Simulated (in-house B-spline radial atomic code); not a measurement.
# Po²¹⁺: binding energies from hole states

Aim: the cost of two holes at once in Po²¹⁺, against the sum of the two single holes.

Method: Dirac-Hartree-Fock, average of configuration, Fermi nucleus, basis-set limit. Code: in-house B-spline radial atomic code version 1.

**1. Starting point**

```
element       : polonium (Z = 84)
charge        : +21
electrons     : 63
configuration : [Kr] 4d10 4f14 5s2 5p1
Hamiltonian   : Dirac-Coulomb
nucleus       : Fermi, rms radius 5.563 fm
```

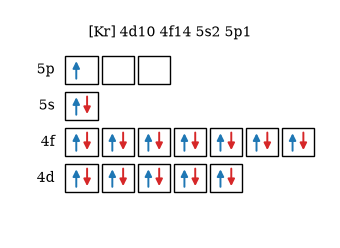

Outer shells as boxes.

The boxes draw the filling by Hund's rule, which heavy ions in jj coupling don't follow; these runs average over all states of the configuration.

Input settings:

```ini
Z = 84
electrons = 63.0
configuration = [Kr] 4d10 4f14 5s2 5p1
hamiltonian = dirac
method = hf
spin_polarised = False
nucleus = fermi
rms_radius = 5.5628
mass_number = 209
atomic_mass = 208.982430361
speed_of_light = 137.035999084
```

From the earlier run of the reference: total energy -22062.976305 hartree. Levels, eight at most:

| orbital | occupation | energy (eV) | <r> (bohr) |
| --- | --- | --- | --- |
| 4p3/2 | 4 | -1225.89 | 0.4012 |
| 4d3/2 | 4 | -1003.51 | 0.4019 |
| 4d5/2 | 6 | -976.48 | 0.4121 |
| 4f5/2 | 6 | -686.19 | 0.4088 |
| 4f7/2 | 8 | -679.81 | 0.4139 |
| 5s1/2 | 2 | -624.54 | 0.7479 |
| 5p1/2 | 0.333333 | -576.00 | 0.7725 |
| 5p3/2 | 0.666667 | -539.03 | 0.8248 |

Single holes known from earlier runs (ΔSCF): 1s 94169.4 eV, 2s 17534.6 eV, 3d5/2 3202.07 eV, 4p1/2 1362.32 eV, 4f5/2 681.26 eV, 4f7/2 675.06 eV, 5s 624.02 eV.

**2. The 2s and 4f7/2 holes**

In configurations, a minus sign after the shell means j = l − 1/2 and a plus sign j = l + 1/2; the count of electrons follows.

Settings: those of step 1 with these lines changed.

```diff
@@ -1,4 +1,4 @@
 Z = 84
-electrons = 63.0
-configuration = [Kr] 4d10 4f14 5s2 5p1
+electrons = 61.0
+configuration = 1s2 2s1 2p6 3s2 3p6 3d10 4s2 4p6 4d10 4f-6 4f+7 5s2 5p1
 hamiltonian = dirac
```

Results of the run (chosen fields of its result record, rounded):

```text
status: converged
scf [iteration, energy, orbital gradient]:
  - [1, -21200.8827684, 4.95]
  - [2, -21347.7892606, 2.68]
  - [3, -21387.7229511, 0.767]
  - [4, -21391.4102802, 0.22]
  - [5, -21391.6403233, 0.102]
  - [6, -21391.7101502, 0.00425]
  - [7, -21391.7102073, 0.000313]
  - [8, -21391.7102074, 2.66e-05]
  - [9, -21391.7102074, 7.73e-07]
energy [hartree]: {"total": -21391.7102074, "kinetic": 24973.882161, "nuclear": -52857.3569466, "coulomb": 6843.24399498, "exact_exchange": -351.47941688}
breit [hartree]: {"gaunt": 28.40028, "retardation": -3.029684, "frequency_dependence": -0.6570671}
qed [hartree]: {"self_energy": 21.77886, "uehling": -4.770918, "wichmann_kroll": 0.2273527}
total_with_corrections [hartree]: -21349.7284702
orbitals [hartree, bohr; first row names the columns]:
  - ["name", "occ", "eps", "<r>"]
  - ["1s1/2", 2.0, -3480.7846, 0.015538]
  - ["2s1/2", 1.0, -658.8412, 0.064594]
  - ["2p1/2", 2.0, -633.22044, 0.052735]
  - ["2p3/2", 4.0, -541.84009, 0.061814]
  - ["3s1/2", 2.0, -179.89684, 0.16644]
  - ["3p1/2", 2.0, -169.03944, 0.15708]
  - ["3p3/2", 4.0, -147.95059, 0.17333]
  - ["3d3/2", 4.0, -130.14979, 0.15002]
  - ["3d5/2", 6.0, -125.59773, 0.15492]
  - ["4s1/2", 2.0, -59.64674, 0.3631]
  - ["4p1/2", 2.0, -54.69525, 0.36285]
  - ["4p3/2", 4.0, -49.212523, 0.39381]
  - ["4d3/2", 4.0, -41.101378, 0.39155]
  - ["4d5/2", 6.0, -39.955554, 0.40156]
  - ["4f5/2", 6.0, -29.215647, 0.39203]
  - ["4f7/2", 7.0, -28.92346, 0.39703]
  - ["5s1/2", 2.0, -25.750673, 0.72488]
  - ["5p1/2", 0.33333, -23.939624, 0.74467]
  - ["5p3/2", 0.66667, -22.441896, 0.79388]
sum_r [bohr^k]: {"-1": 629.3209, "1": 17.67977, "2": 7.882642}
energy_minus_base [hartree]: 671.266098
energy_minus_base_with_corrections [hartree]: 668.670919
```

Wall time 0.78 s (1 thread, shared host).

energy_minus_base is the energy less that of the reference run.

**3. The 3d5/2 and 5s holes**

Settings: those of step 2 with these lines changed.

```diff
@@ -2,3 +2,3 @@
 electrons = 61.0
-configuration = 1s2 2s1 2p6 3s2 3p6 3d10 4s2 4p6 4d10 4f-6 4f+7 5s2 5p1
+configuration = 1s2 2s2 2p6 3s2 3p6 3d-4 3d+5 4s2 4p6 4d10 4f14 5s1 5p1
 hamiltonian = dirac
```

From the record:

```text
status: converged
scf [iteration, energy, orbital gradient]:
  - [1, -21731.8628624, 5.06]
  - [2, -21874.8351695, 2.93]
  - [3, -21916.9582976, 0.826]
  - [4, -21920.6816804, 0.203]
  - [5, -21920.8904963, 0.11]
  - [6, -21920.9612076, 0.00522]
  - [7, -21920.9613151, 0.000267]
  - [8, -21920.9613154, 9.79e-06]
  - [9, -21920.9613154, 7.06e-07]
energy [hartree]: {"total": -21920.9613154, "kinetic": 25758.5779709, "nuclear": -54281.7074306, "coulomb": 6970.55593902, "exact_exchange": -368.387794772}
breit [hartree]: {"gaunt": 29.85275, "retardation": -3.148011, "frequency_dependence": -0.6330398}
qed [hartree]: {"self_energy": 23.11317, "uehling": -5.064788, "wichmann_kroll": 0.2408222}
total_with_corrections [hartree]: -21876.5658971
orbitals [hartree, bohr; first row names the columns]:
  - ["name", "occ", "eps", "<r>"]
  - ["1s1/2", 2.0, -3470.3481, 0.015538]
  - ["2s1/2", 2.0, -652.47132, 0.064599]
  - ["2p1/2", 2.0, -627.25228, 0.052952]
  - ["2p3/2", 4.0, -536.59463, 0.062045]
  - ["3s1/2", 2.0, -178.26527, 0.16718]
  - ["3p1/2", 2.0, -167.07542, 0.15792]
  - ["3p3/2", 4.0, -146.06943, 0.1743]
  - ["3d3/2", 4.0, -128.2722, 0.15111]
  - ["3d5/2", 5.0, -123.83865, 0.15695]
  - ["4s1/2", 2.0, -58.919166, 0.36541]
  - ["4p1/2", 2.0, -53.905836, 0.36523]
  - ["4p3/2", 4.0, -48.528256, 0.39643]
  - ["4d3/2", 4.0, -40.404313, 0.39504]
  - ["4d5/2", 6.0, -39.336221, 0.40442]
  - ["4f5/2", 6.0, -28.707623, 0.3959]
  - ["4f7/2", 8.0, -28.403255, 0.40163]
  - ["5s1/2", 1.0, -25.54811, 0.72966]
  - ["5p1/2", 0.33333, -23.583491, 0.75217]
  - ["5p3/2", 0.66667, -22.127249, 0.80228]
sum_r [bohr^k]: {"-1": 646.2818, "1": 17.40832, "2": 7.595491}
energy_minus_base [hartree]: 142.01499
energy_minus_base_with_corrections [hartree]: 141.833492
```

Wall time 0.78 s (1 thread, shared host).

**4. The 1s and 4p1/2 holes**

Settings: those of step 3 with these lines changed.

```diff
@@ -2,3 +2,3 @@
 electrons = 61.0
-configuration = 1s2 2s2 2p6 3s2 3p6 3d-4 3d+5 4s2 4p6 4d10 4f14 5s1 5p1
+configuration = 1s1 2s2 2p6 3s2 3p6 3d10 4s2 4p-1 4p+4 4d10 4f14 5s2 5p1
 hamiltonian = dirac
```

From the record:

```text
status: converged
scf [iteration, energy, orbital gradient]:
  - [1, -18347.74111, 5.02]
  - [2, -18501.0834463, 2.81]
  - [3, -18545.1287736, 0.771]
  - [4, -18549.1278175, 0.223]
  - [5, -18549.3663156, 0.102]
  - [6, -18549.4422381, 0.0037]
  - [7, -18549.4423124, 0.000331]
  - [8, -18549.4423126, 2.34e-05]
  - [9, -18549.4423126, 8.67e-07]
  - [10, -18549.4423126, 2.72e-08]
energy [hartree]: {"total": -18549.4423126, "kinetic": 21449.1600973, "nuclear": -46386.3002395, "coulomb": 6697.20398651, "exact_exchange": -309.506156914}
breit [hartree]: {"gaunt": 15.73527, "retardation": -2.108764, "frequency_dependence": -0.3504707}
qed [hartree]: {"self_energy": 14.36004, "uehling": -3.037457, "wichmann_kroll": 0.1443405}
total_with_corrections [hartree]: -18524.6685268
orbitals [hartree, bohr; first row names the columns]:
  - ["name", "occ", "eps", "<r>"]
  - ["1s1/2", 1.0, -3522.0107, 0.015507]
  - ["2s1/2", 2.0, -663.6755, 0.064011]
  - ["2p1/2", 2.0, -642.39577, 0.052216]
  - ["2p3/2", 4.0, -548.11102, 0.061354]
  - ["3s1/2", 2.0, -181.16248, 0.16576]
  - ["3p1/2", 2.0, -170.44254, 0.15624]
  - ["3p3/2", 4.0, -148.966, 0.17252]
  - ["3d3/2", 4.0, -130.5017, 0.14952]
  - ["3d5/2", 6.0, -125.94965, 0.15456]
  - ["4s1/2", 2.0, -59.791192, 0.36185]
  - ["4p1/2", 1.0, -55.149224, 0.36038]
  - ["4p3/2", 4.0, -49.453215, 0.39233]
  - ["4d3/2", 4.0, -41.004343, 0.39123]
  - ["4d5/2", 6.0, -40.112666, 0.40068]
  - ["4f5/2", 6.0, -29.145312, 0.39248]
  - ["4f7/2", 8.0, -28.946425, 0.39711]
  - ["5s1/2", 2.0, -25.83749, 0.72248]
  - ["5p1/2", 0.33333, -24.005748, 0.74316]
  - ["5p3/2", 0.66667, -22.515677, 0.7912]
sum_r [bohr^k]: {"-1": 552.2605, "1": 17.72711, "2": 7.892943}
energy_minus_base [hartree]: 3513.53399
energy_minus_base_with_corrections [hartree]: 3493.73086
```

Wall time 0.83 s (1 thread, shared host).

**5. The 4p1/2 and 4f5/2 holes**

Settings: those of step 4 with these lines changed.

```diff
@@ -2,3 +2,3 @@
 electrons = 61.0
-configuration = 1s1 2s2 2p6 3s2 3p6 3d10 4s2 4p-1 4p+4 4d10 4f14 5s2 5p1
+configuration = 1s2 2s2 2p6 3s2 3p6 3d10 4s2 4p-1 4p+4 4d10 4f-5 4f+8 5s2 5p1
 hamiltonian = dirac
```

From the record:

```text
status: converged
scf [iteration, energy, orbital gradient]:
  - [1, -21814.1623381, 4.85]
  - [2, -21948.3586499, 2.49]
  - [3, -21982.5706075, 0.693]
  - [4, -21985.769009, 0.212]
  - [5, -21985.9791976, 0.0898]
  - [6, -21986.0391556, 0.00337]
  - [7, -21986.0391932, 0.000291]
  - [8, -21986.0391933, 2.66e-05]
  - [9, -21986.0391933, 7.49e-07]
energy [hartree]: {"total": -21986.0391933, "kinetic": 25808.8341855, "nuclear": -54421.1897014, "coulomb": 6996.22582427, "exact_exchange": -369.909501726}
breit [hartree]: {"gaunt": 29.91564, "retardation": -3.162529, "frequency_dependence": -0.6360682}
qed [hartree]: {"self_energy": 23.12654, "uehling": -5.066076, "wichmann_kroll": 0.2408499}
total_with_corrections [hartree]: -21941.5863955
orbitals [hartree, bohr; first row names the columns]:
  - ["name", "occ", "eps", "<r>"]
  - ["1s1/2", 2.0, -3468.6119, 0.015538]
  - ["2s1/2", 2.0, -650.67688, 0.06462]
  - ["2p1/2", 2.0, -625.27676, 0.052971]
  - ["2p3/2", 4.0, -534.86969, 0.062087]
  - ["3s1/2", 2.0, -177.63356, 0.16761]
  - ["3p1/2", 2.0, -166.12085, 0.15861]
  - ["3p3/2", 4.0, -145.61844, 0.17488]
  - ["3d3/2", 4.0, -127.19603, 0.15182]
  - ["3d5/2", 6.0, -122.96068, 0.15688]
  - ["4s1/2", 2.0, -58.982614, 0.36575]
  - ["4p1/2", 1.0, -54.15177, 0.36553]
  - ["4p3/2", 4.0, -48.741695, 0.39721]
  - ["4d3/2", 4.0, -40.325797, 0.3968]
  - ["4d5/2", 6.0, -39.597945, 0.40583]
  - ["4f5/2", 5.0, -28.901053, 0.3973]
  - ["4f7/2", 8.0, -28.754824, 0.40161]
  - ["5s1/2", 2.0, -25.630802, 0.72805]
  - ["5p1/2", 0.33333, -23.759688, 0.75079]
  - ["5p3/2", 0.66667, -22.323369, 0.798]
sum_r [bohr^k]: {"-1": 647.9423, "1": 17.56088, "2": 7.889545}
energy_minus_base [hartree]: 76.9371118
energy_minus_base_with_corrections [hartree]: 76.8129936
```

It took 0.77 s on 1 thread, shared host.

**6. The 1s and 1s holes**

Settings: those of step 5 with these lines changed.

```diff
@@ -2,3 +2,3 @@
 electrons = 61.0
-configuration = 1s2 2s2 2p6 3s2 3p6 3d10 4s2 4p-1 4p+4 4d10 4f-5 4f+8 5s2 5p1
+configuration = 2s2 2p6 3s2 3p6 3d10 4s2 4p6 4d10 4f14 5s2 5p1
 hamiltonian = dirac
```

From the record:

```text
status: converged
scf [iteration, energy, orbital gradient]:
  - [1, -14857.6650428, 5.13]
  - [2, -15029.3452578, 3.01]
  - [3, -15081.1543844, 0.836]
  - [4, -15085.8000517, 0.229]
  - [5, -15086.0615181, 0.115]
  - [6, -15086.1504399, 0.00436]
  - [7, -15086.1505285, 0.000353]
  - [8, -15086.1505288, 2.74e-05]
  - [9, -15086.1505288, 9.85e-07]
  - [10, -15086.1505288, 3.03e-08]
energy [hartree]: {"total": -15086.1505289, "kinetic": 17058.4053626, "nuclear": -38351.1491449, "coulomb": 6518.92093776, "exact_exchange": -312.327684337}
breit [hartree]: {"gaunt": 10.04129, "retardation": -0.9915698, "frequency_dependence": -0.04056692}
qed [hartree]: {"self_energy": 5.442558, "uehling": -0.9712013, "wichmann_kroll": 0.04616015}
total_with_corrections [hartree]: -15072.5964035
orbitals [hartree, bohr; first row names the columns]:
  - ["name", "occ", "eps", "<r>"]
  - ["2s1/2", 2.0, -676.35629, 0.063471]
  - ["2p1/2", 2.0, -659.36119, 0.051483]
  - ["2p3/2", 4.0, -561.06647, 0.060654]
  - ["3s1/2", 2.0, -184.59056, 0.16402]
  - ["3p1/2", 2.0, -174.75031, 0.15381]
  - ["3p3/2", 4.0, -152.21997, 0.17029]
  - ["3d3/2", 4.0, -133.66189, 0.14731]
  - ["3d5/2", 6.0, -128.82616, 0.15239]
  - ["4s1/2", 2.0, -60.737121, 0.35798]
  - ["4p1/2", 2.0, -55.965406, 0.3561]
  - ["4p3/2", 4.0, -50.163396, 0.38762]
  - ["4d3/2", 4.0, -41.720975, 0.38572]
  - ["4d5/2", 6.0, -40.583685, 0.39588]
  - ["4f5/2", 6.0, -29.36985, 0.38802]
  - ["4f7/2", 8.0, -29.092307, 0.39304]
  - ["5s1/2", 2.0, -26.034339, 0.71728]
  - ["5p1/2", 0.33333, -24.26711, 0.73461]
  - ["5p3/2", 0.66667, -22.69562, 0.78498]
sum_r [bohr^k]: {"-1": 456.575, "1": 17.86494, "2": 7.869596}
energy_minus_base [hartree]: 6976.82578
energy_minus_base_with_corrections [hartree]: 6945.80299
```

Run time: 0.77 s. Hardware: 1 thread, shared host.

**7. Results**

| two holes | ΔSCF (eV) | less the two single holes (eV) |
| --- | --- | --- |
| 2s and 4f7/2 | 18266.1 | 56.39 |
| 3d5/2 and 5s | 3864.42 | 38.34 |
| 1s and 4p1/2 | 95608.1 | 76.41 |
| 4p1/2 and 4f5/2 | 2093.57 | 49.99 |
| 1s and 1s | 189849.1 | 1510.28 |

**Reading.** Two holes cost more than the sum of each, because the second electron leaves a more charged ion. The excess runs from 38.3 eV (3d5/2 and 5s) to 1510.3 eV (1s and 1s); it tends to be largest where both holes are compact. Two partly filled shells share a symmetry and can mix in the average, which may lower the energy, in these hole states: 1s and 4p1/2; 4p1/2 and 4f5/2; 4p1/2. Values are for the free ion, measured from the vacuum level.
